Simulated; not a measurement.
# Zone-centre vibrations of RbCl

RbCl in the cubic space group Fm3̄m, a = 6.587 Å. The modes were computed with PBE+D3(BJ) by linear response, at the computed lattice constants. Each line is drawn with a width of 4 cm⁻¹, chosen for the plot; the lines are those of transverse modes, and the longitudinal ones of polar modes lie higher.

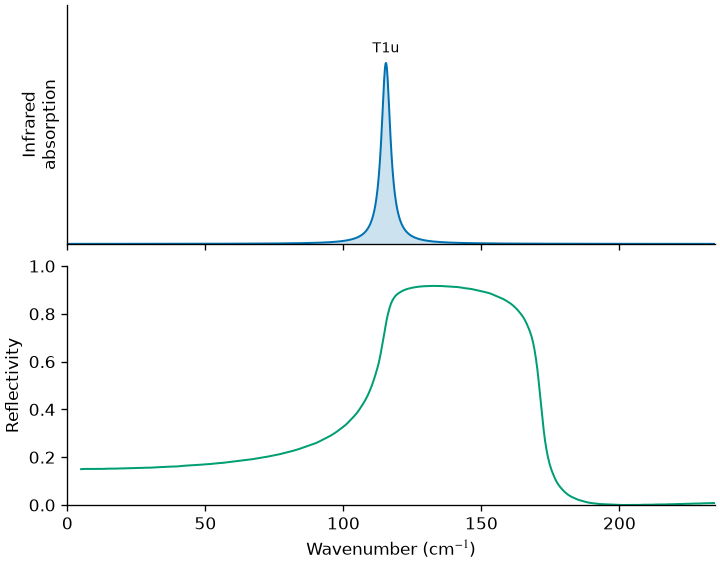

With two atoms in the primitive cell there are 3 optical modes. The two transverse ones lie at 115.4 cm⁻¹; the longitudinal one is lifted by its electric field. The vibrations raise the dielectric constant from 2.33 (electrons alone) to 5.13. By the Lyddane–Sachs–Teller relation the longitudinal partner of the single infrared mode then lies at 171 cm⁻¹. More than 80 % of the light is reflected from about 115 to 165 cm⁻¹: the reststrahlen band. The reflectivity treats each mode as an oscillator whose damping is assumed to be 2 % of its frequency.

Run time: 11 s on 4 threads of Arm Neoverse N1, shared host (DFPT phonons, PBE+D3(BJ), RbCl, 2 atoms, k-mesh 8×8×8, cutoff 420 eV).
